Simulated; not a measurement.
Single-point calculation of BiRh

BiRh (4 atoms in the cell), computed with DFT, r2SCAN, plane waves, PAW, no spin polarisation.

The structure derives from an entry of the Crystallography Open Database.

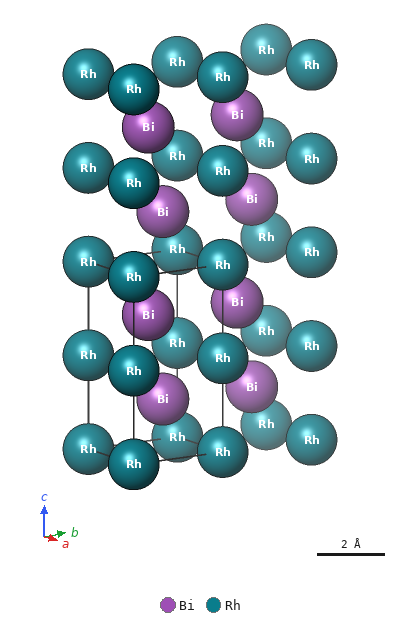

**Figure 1.** The input geometry (spheres-only view of the cell of the calculation, repeated 1 × 2 × 2, seen slightly off an axis). An atom can appear more than once, as a periodic image.

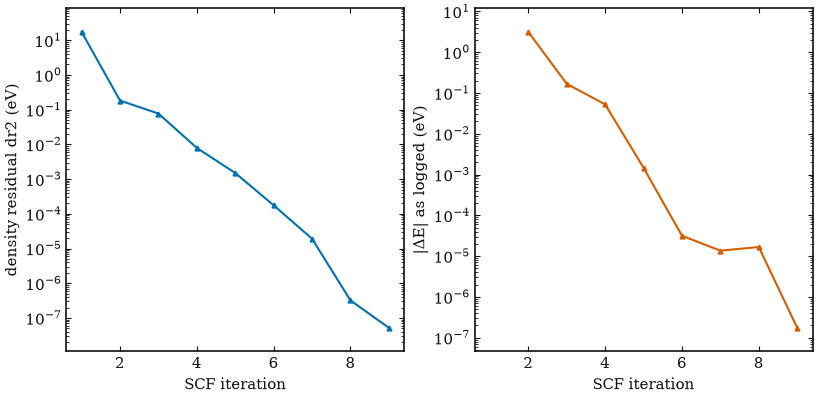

**Figure 2.** Convergence of the self-consistent field: density residual dr2 and size of the energy change against the SCF iteration. The residual falls at every step.

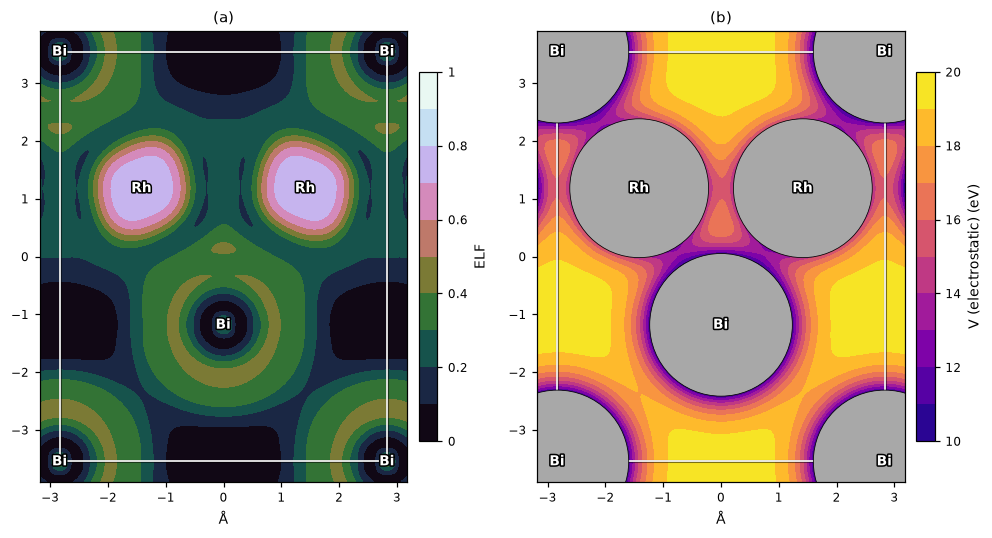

**Figure 3.** (a) electron localisation function; (b) electrostatic potential energy of an electron on the (110) plane of the conventional cell. Grey discs, where drawn, cover atomic cores. Rh–Rh (2.83 Å): the ELF is about 0.25 at the midpoint (no localised pair between them). The strong features right at Rh lie inside the PAW spheres (semicore, d or f shells) and say nothing about bonding. Outside the cores the potential energy rises away from the atoms and is highest about 2.4 Å from the nearest atoms; outside the discs it spans about 9 eV, and its zero is arbitrary. In a PAW calculation such maps are meaningful between the atoms, not at the nuclei.

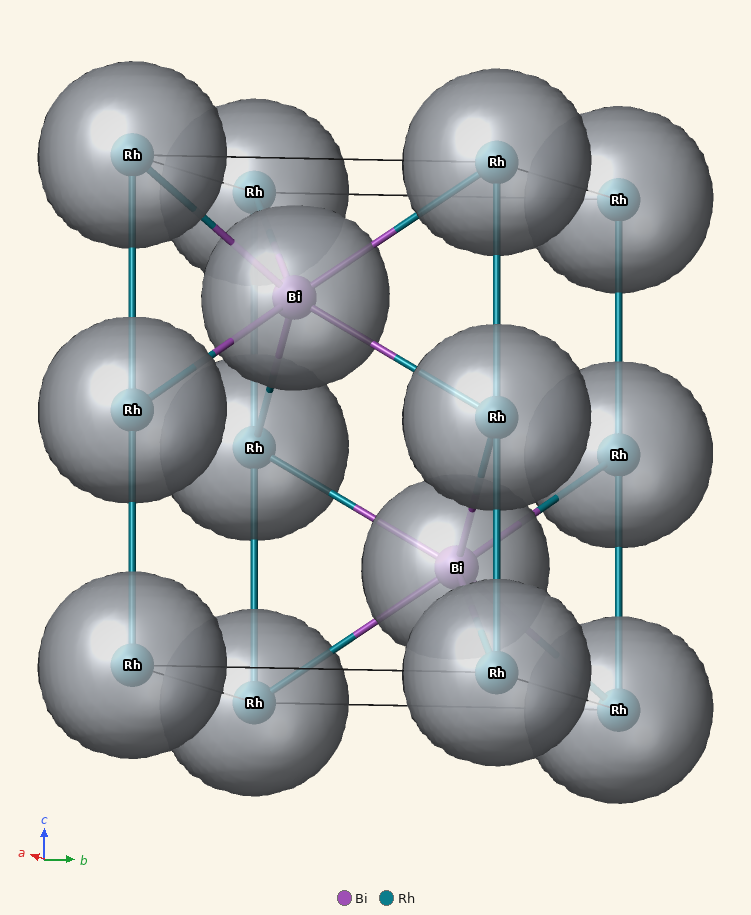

**Figure 4.** Isosurface of the valence charge density (pseudo) at 0.6 e/Å³ (grey), seen at an oblique angle. Sticks mark near contacts. The outline is the cell set on symmetry axes. At this value the density breaks into separate islands; it holds about 75 % of the electrons treated as valence (semicore included). It is pinched off along the Bi–Rh (2.76 Å) and Rh–Rh (2.83 Å) contacts. On the grid the lowest density along these lines, outside the cores, is 0.37 e/Å³ (Bi–Rh, 2.76 Å) and 0.29 e/Å³ (Rh–Rh, 2.83 Å).

The input and output of the run follow.

## The input
```yaml
crystal:
  lattice:
    - [4.094000301529, -7.886764053462e-11, 0.0]
    - [-2.047000150696, 3.545508264265, 0.0]
    - [0.0, 0.0, 5.662999221]
  atoms:
    - { symbol: Bi, position: [0.3333333333333, 0.6666666666667, 0.25] }
    - { symbol: Bi, position: [0.6666666666667, 0.3333333333333, 0.75] }
    - { symbol: Rh, position: [0.0, 0.0, 0.0] }
    - { symbol: Rh, position: [0.0, 0.0, 0.5] }
basis:
  ecutwfc: 500
  ecutrho_ratio: 4
kpoints:
  mp_grid: { grid: [10, 10, 6] }
hamiltonian:
  xc: r2scan
scf:
  occupations: { method: gaussian, width: 0.05 }
  initial_density: { chi_scale: 0.3 }
output:
  forces: true
  stress: true
  write_density: true
  write_potential: true
  elf: true
  volumetric_format: npy
```

Run as:
```bash
dft run input.yaml --threads 4 --pin off --max-ram 9216MiB --backend cpu --events-out ev --progress --plain --runs-dir out
```

## Log
```
Engine: dft, aarch64-unknown-linux-gnu
Pseudopotentials: kind: paw
Pseudopotential: Bi, paw, valence charge 15, recommended cutoff 500 eV (meta_gga), Bi.paw
Pseudopotential: Rh, paw, valence charge 17, recommended cutoff 500 eV (meta_gga), Rh.paw
Functional definition: r2SCAN
  parameter k0 = 0.174
  parameter k1 = 0.065
  parameter a1 = 4.9479
  exchange = r2scan_x(k0 = k0, k1 = k1, a1 = a1)
  correlation = r2scan_c
Crystal: 4 atoms, lattice volume = 82.200 Å³
Basis set: ecut = 500 eV, 2091 PW (Γ), exchange–correlation on 120×120×180 points (64 copies of the dense FFT grid, shifted against one another)
Bands: 39, of which v1, the nominal top of the filled ones, is band 32 counted from 1 (31 counted from 0)
Symmetry: 24 space group operations
Space group: P63/mmc (ITA 194), of the structure as read, at distance tolerance 4.3e-5 Å
k-points: 56 of 600
Non-local potential: Bi, projectors of the file, l = 0: 2, l = 1: 2, l = 2: 2, l = 3: 2
Non-local potential: Rh, projectors of the file, l = 0: 3, l = 1: 2, l = 2: 2, l = 3: 1
PAW form: soft (Blöchl's): semilocal exchange-correlation on the pseudo side does not see the compensation charge
PAW frozen core: Bi, regenerated for the run's functional (the file was generated under x = pbe(κ = 0.804, μ = 0.2195149727645171), c = pbe(β = 0.06672455060314922))
PAW frozen core: Rh, regenerated for the run's functional (the file was generated under x = pbe(κ = 0.804, μ = 0.2195149727645171), c = pbe(β = 0.06672455060314922))
PAW one-centre angular grid: Bi, 590 points (default); XC on 160 Gauss nodes
PAW one-centre angular grid: Rh, 590 points (default); XC on 160 Gauss nodes
Initial density: superposition of atomic densities (chi_scale 0.3, normalization cell, long waves kept (reshape's long-wave potential 0.00 eV rms))
Initial wavefunctions: pseudopotential atomic-orbital guess
Functional: x = r2scan, c = r2scan; τ floored in thin density (d = 2e-4 eV/Å³)
SCF iter   1: F=—  HF=-37656.301765 eV  |F-HF|=—  |Δ(HF+E_count)|=         —  Δρ=1.27e-1  dr2=1.73e1  dr2_τ=5.41e-1  ethr=3.10e-3  ⟨swp⟩=6.8  Hψ=8761  notcnv=0  defer=1
preconditioner: auto → Kerker (q_TF=auto, 2.617 Å⁻¹)  [metal: Δε(μ)=0.004 eV  Ē_g=17.001 eV  σ=0.050 eV  W_gap=0.04  n_scr=22 (ndim 8)  ℏωp=28.4 eV  f_vac=0.000  D(μ)=5.43/eV (n_scr^D=54)]
SCF iter   2: F=—  HF=-37653.183345 eV  |F-HF|=—  |Δ(HF+E_count)|=    3.12e0  Δρ=2.16e-2  dr2=1.83e-1  dr2_τ=4.30e-1  ethr=3.10e-3  ⟨swp⟩=3.0  Hψ=4868  notcnv=0  defer=106
SCF iter   3: F=—  HF=-37653.349914 eV  |F-HF|=—  |Δ(HF+E_count)|=   1.67e-1  Δρ=1.33e-2  dr2=7.73e-2  dr2_τ=7.09e-3  ethr=2.87e-4  ⟨swp⟩=2.1  Hψ=4720  notcnv=0  defer=102
SCF iter   4: F=—  HF=-37653.402095 eV  |F-HF|=—  |Δ(HF+E_count)|=   5.22e-2  Δρ=2.43e-3  dr2=7.91e-3  dr2_τ=8.80e-5  ethr=1.21e-4  ⟨swp⟩=2.0  Hψ=4166  notcnv=0  defer=102
SCF iter   5: F=—  HF=-37653.403560 eV  |F-HF|=—  |Δ(HF+E_count)|=   1.46e-3  Δρ=1.37e-3  dr2=1.50e-3  dr2_τ=8.32e-5  ethr=1.24e-5  ⟨swp⟩=2.0  Hψ=2964  notcnv=0  defer=102
SCF iter   6: F=—  HF=-37653.403528 eV  |F-HF|=—  |Δ(HF+E_count)|=   3.16e-5  Δρ=3.86e-4  dr2=1.76e-4  dr2_τ=8.19e-6  ethr=2.35e-6  ⟨swp⟩=2.0  Hψ=2776  notcnv=0  defer=102
SCF iter   7: F=—  HF=-37653.403515 eV  |F-HF|=—  |Δ(HF+E_count)|=   1.36e-5  Δρ=1.24e-4  dr2=1.92e-5  dr2_τ=3.80e-7  ethr=2.75e-7  ⟨swp⟩=2.3  Hψ=2731  notcnv=0  defer=102
SCF iter   8: F=—  HF=-37653.403498 eV  |F-HF|=—  |Δ(HF+E_count)|=   1.67e-5  Δρ=1.99e-5  dr2=3.21e-7  dr2_τ=9.83e-9  ethr=2.99e-8  ⟨swp⟩=2.0  Hψ=2734  notcnv=0  defer=102
SCF iter   9: F=-37653.403498 eV  HF=-37653.403498 eV  |F-HF|=2.38e-8  |Δ(HF+E_count)|=   1.75e-7  Δρ=6.35e-6  dr2=5.22e-8  dr2_τ=2.10e-9  ethr=1.56e-10  ⟨swp⟩=15.5  Hψ=17062  notcnv=0
SCF 1 converged in 9 iterations: F = -37653.403498 eV  dr2 = 5.22e-8
  greatest PAW one-centre occupation: 1.001 electrons in one spin orbital (limit 2), on the Rh atom at site 3 (counted from 0), in its partial waves of l = 1
SCF converged after 9 iterations
Free energy (F): -37653.403498 eV
Harris-Foulkes:  -37653.403498 eV  (|F-HF|=2.38e-8)
Internal energy: -37653.401022 eV  (E = F + TS)
E sigma→0 (E₀):  -37653.402260 eV
Entropy (-TS):   -0.002476 eV (-0.619 meV/atom)
Fermi energy:    16.351310 eV
--- Per-component energies (eV) ---
  E_band       = -434.628724
  E_kinetic    = 1760.422130
  E_local      = -6758.344120  (includes V_loc(G=0)·N_el)
  E_nonlocal   = 1843.039080
  E_hartree    = 2375.753308
  E_xc         = -714.307324
  E_vxc        = -940.263975  (∫ρ·V_xc dr)
  E_paw        = -28595.552740  (= ΣΔE_a)
  E_vpaw       = -1155.106882  (= ΣTr[D̂ρ^β])
  E_aug_tail   = 0.000760  (compensation charges beyond the density's cutoff)
  E_vtau       = 64.104252  (kinetic-family band-sum trace: ∫τ·v_τ [+ j·A + Jᵃ·Aᵃ] dr)
  E_ewald      = -7565.423291
  E_core_change = 1.011176  (= ΣΔE_core)
  E_smearing   = -0.002476  (= −TS)
  E_closure    = 0.000000  (closes the sum)
  Σ components = -37653.403498   (vs F -37653.403498, Δ=0.00e0)
--- Forces (eV/Å), atoms counted from 1 ---
  atom   1  Bi     0.00000000    -0.00000000     0.00000000
  atom   2  Bi     0.00000000     0.00000000     0.00000000
  atom   3  Rh    -0.00000000     0.00000000    -0.00000000
  atom   4  Rh     0.00000000    -0.00000000     0.00000000
  max |Σ_I F_I| component: 1.85e-17 eV/Å
--- Stress (GPa, compression-positive) ---
        3.106143      -0.000000       0.000000
       -0.000000       3.106143       0.000000
        0.000000       0.000000       2.642958
  P = ⅓ Tr σ = 2.9517 GPa (29.517 kbar)
--- Band table (eV; the first three rows and the last of 56) ---
  k-point 0: bands = ["-63.9848", "-63.9627", "-31.3263", "-31.1222", "-31.1222", "-31.0955", "-31.0955", "-31.0693", "-7.4265", "-7.4265", "-7.3624", "-7.3547", "-7.3547", "-7.3525", "-7.3335", "-7.3335", "-7.3139", "-7.3139", "2.6578", "5.7172", "10.2544", "11.6947", "11.6947", "12.3976", "13.4153", "13.4153", "14.1759", "14.1759", "15.2093", "15.2093", "17.6796", "17.6796", "17.7104", "19.7851", "20.1133", "21.0625", "21.0625", "21.9918", "23.5110"]
  k-point 1: bands = ["-63.9834", "-63.9642", "-31.3093", "-31.1204", "-31.1204", "-31.0973", "-31.0973", "-31.0868", "-7.4204", "-7.4204", "-7.3615", "-7.3564", "-7.3564", "-7.3530", "-7.3336", "-7.3336", "-7.3184", "-7.3184", "2.7881", "5.3376", "10.7848", "11.8153", "11.8153", "12.5385", "13.4976", "13.4976", "13.9468", "13.9468", "14.9490", "14.9490", "17.2352", "18.1148", "18.1148", "18.7174", "20.5414", "20.9398", "20.9398", "22.8750", "23.5982"]
  k-point 2: bands = ["-63.9793", "-63.9683", "-31.2628", "-31.1343", "-31.1156", "-31.1156", "-31.1022", "-31.1022", "-7.4038", "-7.4038", "-7.3645", "-7.3645", "-7.3593", "-7.3543", "-7.3336", "-7.3336", "-7.3273", "-7.3273", "3.1718", "4.5586", "11.9287", "12.1665", "12.1665", "12.8570", "13.3682", "13.3682", "13.7327", "13.7327", "14.5069", "14.5069", "16.4135", "17.1313", "18.9937", "18.9937", "20.5503", "20.5503", "21.4360", "23.6416", "23.8550"]
  k-point 55: bands = ["-63.9736", "-63.9736", "-31.1981", "-31.1981", "-31.1132", "-31.1132", "-31.1113", "-31.1113", "-7.3997", "-7.3997", "-7.3761", "-7.3761", "-7.3290", "-7.3290", "-7.3212", "-7.3212", "-7.3089", "-7.3089", "4.8862", "4.8862", "11.1332", "11.1332", "12.2206", "12.2206", "12.9871", "12.9871", "14.0952", "14.0952", "14.3089", "14.3089", "15.2227", "15.2227", "15.7872", "15.7872", "21.2922", "21.2922", "23.4974", "23.4974", "24.8768"]
```

## File rho_z.tsv
```
# z_ang	rho[e/angstrom^3]
# format = dft-planar-average/11
# lattice	4.094000302	-0.000000000	0.000000000
# lattice	-2.047000151	3.545508264	0.000000000
# lattice	0.000000000	0.000000000	5.662999221
# sites	4
# site	83	0.000000000	2.363672176	1.415749805
# site	83	2.047000151	1.181836088	4.247249416
# site	45	0.000000000	0.000000000	0.000000000
# site	45	0.000000000	0.000000000	2.831499610
0.000000	1.176586e0
0.125844	1.131763e0
0.251689	1.008193e0
0.377533	8.395142e-1
0.503378	6.714392e-1
0.629222	5.536002e-1
0.755067	5.196564e-1
0.880911	5.658290e-1
1.006755	6.564402e-1
1.132600	7.516454e-1
1.258444	8.266017e-1
1.384289	8.625313e-1
1.510133	8.503286e-1
1.635978	7.929296e-1
1.761822	7.052867e-1
1.887666	6.083979e-1
2.013511	5.344326e-1
2.139355	5.254514e-1
2.265200	6.033794e-1
2.391044	7.522977e-1
2.516889	9.267746e-1
2.642733	1.078187e0
2.768577	1.165233e0
2.894422	1.165233e0
3.020266	1.078187e0
3.146111	9.267746e-1
3.271955	7.522977e-1
3.397800	6.033794e-1
3.523644	5.254514e-1
3.649488	5.344326e-1
3.775333	6.083979e-1
3.901177	7.052867e-1
4.027022	7.929296e-1
4.152866	8.503286e-1
4.278711	8.625313e-1
4.404555	8.266017e-1
4.530399	7.516454e-1
4.656244	6.564402e-1
4.782088	5.658290e-1
4.907933	5.196564e-1
5.033777	5.536002e-1
5.159622	6.714392e-1
5.285466	8.395142e-1
5.411310	1.008193e0
5.537155	1.131763e0
```

## File v_z.tsv
```
# z_ang	v_es[eV]	v_tot[eV]
# format = dft-planar-average/11
# xc	r2scan
# density_cutoff_ev	2000
# datasets	Bi=:simpson_from_first_knot:soft:shift=0	Rh=:simpson_from_first_knot:soft:shift=0
# lattice	4.094000302	-0.000000000	0.000000000
# lattice	-2.047000151	3.545508264	0.000000000
# lattice	0.000000000	0.000000000	5.662999221
# sites	4
# site	83	0.000000000	2.363672176	1.415749805
# site	83	2.047000151	1.181836088	4.247249416
# site	45	0.000000000	0.000000000	0.000000000
# site	45	0.000000000	0.000000000	2.831499610
0.000000	5.656611e0	-7.482943e0
0.125844	5.883409e0	-7.195824e0
0.251689	6.517161e0	-6.457792e0
0.377533	7.417709e0	-5.340181e0
0.503378	8.339945e0	-4.188786e0
0.629222	8.908407e0	-3.380376e0
0.755067	8.743465e0	-3.418299e0
0.880911	7.777641e0	-4.302449e0
1.006755	6.317556e0	-5.747396e0
1.132600	4.886025e0	-7.229959e0
1.258444	3.882823e0	-8.193825e0
1.384289	3.442209e0	-8.824770e0
1.510133	3.589649e0	-8.576031e0
1.635978	4.317905e0	-7.758286e0
1.761822	5.566217e0	-6.545573e0
1.887666	7.078515e0	-4.966285e0
2.013511	8.349133e0	-3.780755e0
2.139355	8.931592e0	-3.270845e0
2.265200	8.695997e0	-3.713629e0
2.391044	7.896342e0	-4.742844e0
2.516889	6.946724e0	-5.932838e0
2.642733	6.155897e0	-6.878587e0
2.768577	5.714063e0	-7.406527e0
2.894422	5.714063e0	-7.406527e0
3.020266	6.155897e0	-6.878587e0
3.146111	6.946724e0	-5.932838e0
3.271955	7.896342e0	-4.742844e0
3.397800	8.695997e0	-3.713629e0
3.523644	8.931592e0	-3.270845e0
3.649488	8.349133e0	-3.780755e0
3.775333	7.078515e0	-4.966285e0
3.901177	5.566217e0	-6.545573e0
4.027022	4.317905e0	-7.758286e0
4.152866	3.589649e0	-8.576031e0
4.278711	3.442209e0	-8.824770e0
4.404555	3.882823e0	-8.193825e0
4.530399	4.886025e0	-7.229959e0
4.656244	6.317556e0	-5.747396e0
4.782088	7.777641e0	-4.302449e0
4.907933	8.743465e0	-3.418299e0
5.033777	8.908407e0	-3.380376e0
5.159622	8.339945e0	-4.188786e0
5.285466	7.417709e0	-5.340181e0
5.411310	6.517161e0	-6.457792e0
5.537155	5.883409e0	-7.195824e0
```

## Key numbers

| quantity | value |
| --- | --- |
| outcome | converged |
| space group (tolerance 0.01 Å) | P6₃/mmc (194) |
| electrons treated | 64 |
| free energy | −37653.4035 eV |
| Fermi energy | 16.351 eV |
| pressure | 2.95 GPa |
| largest force (length of the vector) | under 0.001 eV/Å |
| hardware | 4 threads of Arm Neoverse V1, 24 GiB of memory available, shared host |
| wall time | 13 s (CPU time 41 s) |
| peak memory | 0.66 GiB |

Settings chosen away from the usual ones: scf.initial_density.chi_scale = 0.3. Spin–orbit coupling is left out, which matters for Bi.
